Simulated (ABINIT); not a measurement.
# Optical-spectrum calculation, with input and output: RuRh (part 1 of 2)

- system: RuRh (P-6m2, 2 atoms in the cell)
- method: Kohn-Sham DFT of a periodic cell, LDA, PseudoDojo NC SR LDA v0.4.1 standard, no spin polarisation (ABINIT 10.8.3)

The structure derives from a Materials Project entry.

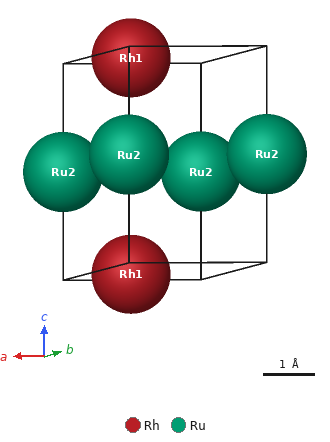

Figure 1. The input geometry (spheres-only view of the cell of the calculation, seen at an oblique angle; atoms are numbered from 1 in the order of the input). An atom can appear more than once, as a periodic image.

The input:
```
# Datasets
ndtset 3

# Pseudopotentials
pp_dirpath "./"
pseudos "Rh.upf, Ru.upf"

# Structure
acell 3*1.0
rprim
     5.1200523478     0.0000000000     0.0000000000
    -2.5600261740     4.4340954020     0.0000000000
     0.0000000000     0.0000000000     8.1227384918
ntypat 2
znucl 45 44
natom 2
typat 1 2
xred
            2/3            1/3            0.0
            0.0            0.0            1/2

# Plane-wave basis
ecut 40.0

# k points
ngkpt 18 18 10
nshiftk 1
shiftk 0.0 0.0 0.5
istwfk *1

# Exchange and correlation
ixc 7

# Bands and occupations
occopt 3
tsmear 0.1 eV

# SCF cycle
nstep 80

# Output
iomode 3
prteig 0
prtebands 0

# Dataset 1: ground state
nband1 21
tolvrs1 1.0e-12
prtden1 1
prtwf1 0
kptopt1 1

# Dataset 2: empty bands at fixed density
iscf2 -3
getden2 1
nband2 26
nbdbuf2 4
tolwfr2 1.0e-12
nstep2 120
prtden2 0
kptopt2 1

# Dataset 3: wave functions and velocity matrix elements in the full zone
optdriver3 8
wfk_task3 "wfk_optics_fullbz"
getwfk3 2
nband3 22
kptopt3 1
prtevk3 1
inclvkb3 2
```

File optic.abi:
```
&FILES
 ddkfile_1 = 'runo_DS3_1_EVK.nc',
 ddkfile_2 = 'runo_DS3_2_EVK.nc',
 ddkfile_3 = 'runo_DS3_3_EVK.nc',
 wfkfile = 'runo_DS3_WFK.nc'
/
&PARAMETERS
 broadening = 0.003675,
 domega = 0.002,
 maxomega = 0.8,
 scissor = 0.000000,
 tolerance = 0.002
/
&COMPUTATIONS
 num_lin_comp = 2,
 lin_comp = 11,33,
 num_nonlin_comp = 0
/
```

Launched with:
```bash
mpirun --bind-to none -np 4 abinit run.abi > log 2>&1
optic optic.abi > optic.log 2>&1
```

Log:
```
.Version 10.8.3 of ABINIT
 DATASET    1 : space group P-6 m 2 (#187); Bravais hP (primitive hexag.)
================================================================================
 Values of the parameters that define the memory need for DATASET  1.
     intxc =       0    ionmov =       0      iscf =       7    lmnmax =       6
     lnmax =       6     mgfft =      48  mpssoang =       3    mqgrid =    3001
     natom =       2  nloc_mem =       1    nspden =       1   nspinor =       1
    nsppol =       1      nsym =      12    n1xccc =    2501    ntypat =       2
    occopt =       3   xclevel =       1
       mpw =        2267          nfft =       43200          nkpt =         185
================================================================================
================================================================================

 DATASET    2 : space group P-6 m 2 (#187); Bravais hP (primitive hexag.)
================================================================================
 Values of the parameters that define the memory need for DATASET  2.
     intxc =       0    ionmov =       0      iscf =      -3    lmnmax =       6
     lnmax =       6     mgfft =      48  mpssoang =       3    mqgrid =    3001
     natom =       2  nloc_mem =       1    nspden =       1   nspinor =       1
    nsppol =       1      nsym =      12    n1xccc =    2501    ntypat =       2
    occopt =       3   xclevel =       1
       mpw =        2267          nfft =       43200          nkpt =         185
================================================================================
================================================================================

 DATASET    3 : space group P-6 m 2 (#187); Bravais hP (primitive hexag.)
================================================================================
 Values of the parameters that define the memory need for DATASET  3.
     intxc =       0    ionmov =       0      iscf =       7    lmnmax =       6
     lnmax =       6     mgfft =      48  mpssoang =       3    mqgrid =    3001
     natom =       2  nloc_mem =       1    nspden =       1   nspinor =       1
    nsppol =       1      nsym =      12    n1xccc =    2501    ntypat =       2
    occopt =       3   xclevel =       1
       mpw =        2267          nfft =       43200          nkpt =         185
================================================================================
================================================================================

--------------------------------------------------------------------------------
------------- Echo of variables that govern the present computation ------------
--------------------------------------------------------------------------------
 -outvars: echo values of preprocessed input variables --------
            acell      1.0000000000E+00  1.0000000000E+00  1.0000000000E+00 Bohr
              amu      1.02905500E+02  1.01070000E+02
             ecut      4.00000000E+01 Hartree
           getden1          0
           getden2          1
           getden3          0
           getwfk1          0
           getwfk2          0
           getwfk3          2
             iscf1          7
             iscf2         -3
             iscf3          7
              ixc           7
           jdtset        1    2    3
                       outvar_i_n : Printing only first  50 k-points.
         kptrlatt       18    0    0      0   18    0      0    0   10
          kptrlen      8.12273849E+01
            natom           2
            nband1         21
            nband2         26
            nband3         22
           nbdbuf1          0
           nbdbuf2          4
           nbdbuf3          0
           ndtset           3
            ngfft          30      30      48
             nkpt         185
            nstep1         80
            nstep2        120
            nstep3         80
             nsym          12
           ntypat           2
                       prtocc : prtvol=0, do not print more k-points.
                       prtocc : prtvol=0, do not print more k-points.
                       prtocc : prtvol=0, do not print more k-points.
           occopt           3
        optdriver1          0
        optdriver2          0
        optdriver3          8
           prtden1          1
           prtden2          0
           prtden3          1
        prtebands           0
           prteig           0
           prtevk1          0
           prtevk2          0
           prtevk3          1
            prtwf1          0
            prtwf2          1
            prtwf3          1
            rprim      5.1200523478E+00  0.0000000000E+00  0.0000000000E+00
                      -2.5600261740E+00  4.4340954020E+00  0.0000000000E+00
                       0.0000000000E+00  0.0000000000E+00  8.1227384918E+00
           shiftk      0.00000000E+00  0.00000000E+00  5.00000000E-01
          spgroup         187
           tolvrs1     1.00000000E-12
           tolvrs2     0.00000000E+00
           tolvrs3     0.00000000E+00
           tolwfr1     0.00000000E+00
           tolwfr2     1.00000000E-12
           tolwfr3     0.00000000E+00
           tsmear      3.67493222E-03 Hartree
            typat      1  2
         wfk_task1          0
         wfk_task2          0
         wfk_task3          7
                       outvars : Printing only first  50 k-points.
           xangst      1.3547075096E+00  7.8214074537E-01  0.0000000000E+00
                       0.0000000000E+00  0.0000000000E+00  2.1491840485E+00
            xcart      2.5600261739E+00  1.4780318007E+00  0.0000000000E+00
                       0.0000000000E+00  0.0000000000E+00  4.0613692459E+00
             xred      6.6666666667E-01  3.3333333333E-01  0.0000000000E+00
                       0.0000000000E+00  0.0000000000E+00  5.0000000000E-01
            znucl       45.00000   44.00000

================================================================================

 chkinp: Checking input parameters for consistency, jdtset=   1.

 chkinp: Checking input parameters for consistency, jdtset=   2.

 chkinp: Checking input parameters for consistency, jdtset=   3.

================================================================================
== DATASET  1 ==================================================================

--- !DatasetInfo
iteration_state: {dtset: 1, }
dimensions: {natom: 2, nkpt: 185, mband: 21, nsppol: 1, nspinor: 1, nspden: 1, mpw: 2267, }
cutoff_energies: {ecut:  40.0, pawecutdg:  -1.0, }
electrons: {nelect:   3.30000000E+01, charge:   0.00000000E+00, occopt:   3.00000000E+00, tsmear:   3.67493222E-03, }
meta: {optdriver: 0, ionmov: 0, optcell: 0, iscf: 7, paral_kgb: 0, }
...

 Exchange-correlation functional for the present dataset will be:
  LDA: Perdew-Wang 92 LSD fit to Ceperley-Alder data - ixc=7
  J.P.Perdew and Y.Wang, PRB 45, 13244 (1992)

 Real(R)+Recip(G) space primitive vectors, cartesian coordinates (Bohr,Bohr^-1):
 R(1)=  5.1200523  0.0000000  0.0000000  G(1)=  0.1953105  0.1127626  0.0000000
 R(2)= -2.5600262  4.4340954  0.0000000  G(2)=  0.0000000  0.2255251  0.0000000
 R(3)=  0.0000000  0.0000000  8.1227385  G(3)=  0.0000000  0.0000000  0.1231112
 Unit cell volume ucvol=  1.8440891E+02 bohr^3
 Angles (23,13,12)=  9.00000000E+01  9.00000000E+01  1.20000000E+02 degrees

 getcut: wavevector=  0.0000  0.0000  0.0000  ngfft=  30  30  48
         ecut(hartree)=     40.000   => boxcut(ratio)=   2.05955

--- Pseudopotential description ------------------------------------------------
- pspini: atom type   1  psp file is ./Rh.upf
  45.00000  17.00000  180309                  znucl, zion, pspdat
12 -1012 2 -1 1530                            pspcod,pspxc,lmax,lloc,mmax
     nproj     2     2     2

- pspini: atom type   2  psp file is ./Ru.upf
  44.00000  16.00000  180309                  znucl, zion, pspdat
12 -1012 2 -1 1548                            pspcod,pspxc,lmax,lloc,mmax
     nproj     2     2     2

   1.38263884E+03                                ecore*ucvol(ha*bohr**3)
--------------------------------------------------------------------------------

================================================================================

--- !BeginCycle
iteration_state: {dtset: 1, }
solver: {iscf: 7, nstep: 80, nline: 4, wfoptalg: 0, }
tolerances: {tolvrs: 1.00E-12, }
...

     iter   Etot(hartree)      deltaE(h)  residm     vres2
 ETOT  1  -218.25133750012    -2.183E+02 3.682E-01 2.441E+02
 ETOT  2  -218.25723393640    -5.896E-03 2.523E-02 1.196E+03
 ETOT  3  -218.13415594156     1.231E-01 1.426E-02 2.523E+03
 ETOT  4  -218.45309943772    -3.189E-01 6.681E-03 1.104E-01
 ETOT  5  -218.45311744334    -1.801E-05 6.111E-03 2.111E-01
 ETOT  6  -218.45314386994    -2.643E-05 6.558E-03 8.246E-04
 ETOT  7  -218.45314402984    -1.599E-07 1.759E-03 3.482E-04
 ETOT  8  -218.45314407826    -4.842E-08 1.231E-03 6.921E-07
 ETOT  9  -218.45314407837    -1.133E-10 1.293E-03 5.808E-09
 ETOT 10  -218.45314407837    -2.530E-12 6.632E-04 2.109E-11
 ETOT 11  -218.45314407837    -1.137E-12 9.710E-04 2.278E-12
 ETOT 12  -218.45314407837     9.948E-13 5.100E-04 2.019E-13

 At SCF step   12       vres2   =  2.02E-13 < tolvrs=  1.00E-12 =>converged.

 Cartesian components of stress tensor (hartree/bohr^3)
  sigma(1 1)=  4.06099123E-04  sigma(3 2)=  0.00000000E+00
  sigma(2 2)=  4.06099121E-04  sigma(3 1)=  0.00000000E+00
  sigma(3 3)=  3.81082167E-04  sigma(2 1)=  9.26097493E-13

--- !ResultsGS
iteration_state: {dtset: 1, }
comment   : Summary of ground state results
lattice_vectors:
- [  5.1200523,   0.0000000,   0.0000000, ]
- [ -2.5600262,   4.4340954,   0.0000000, ]
- [  0.0000000,   0.0000000,   8.1227385, ]
lattice_lengths: [   5.12005,    5.12005,    8.12274, ]
lattice_angles: [ 90.000,  90.000, 120.000, ] # degrees, (23, 13, 12)
lattice_volume:   1.8440891E+02
convergence: {deltae:  9.948E-13, res2:  2.019E-13, residm:  5.100E-04, diffor: null, }
etotal    :  -2.18453144E+02
entropy   :   0.00000000E+00
fermie    :   6.19293565E-01
cartesian_stress_tensor: # hartree/bohr^3
- [  4.06099123E-04,   9.26097493E-13,   0.00000000E+00, ]
- [  9.26097493E-13,   4.06099121E-04,   0.00000000E+00, ]
- [  0.00000000E+00,   0.00000000E+00,   3.81082167E-04, ]
pressure_GPa:  -1.1703E+01
xred      :
- [  6.6667E-01,   3.3333E-01,   0.0000E+00, Rh]
- [  0.0000E+00,   0.0000E+00,   5.0000E-01, Ru]
cartesian_forces: # hartree/bohr
- [  1.05180379E-28,  -6.07259199E-29,  -0.00000000E+00, ]
- [ -1.05180379E-28,   6.07259199E-29,  -0.00000000E+00, ]
force_length_stats: {min:   1.21451840E-28, max:   1.21451840E-28, mean:   1.21451840E-28, }
...

 Integrated electronic density in atomic spheres:
```

Timing: the ABINIT run behind this (2 atoms in its input) took 2.6 min on 4 MPI ranks of Arm Neoverse V2. The host was shared with other jobs, which can slow a run.
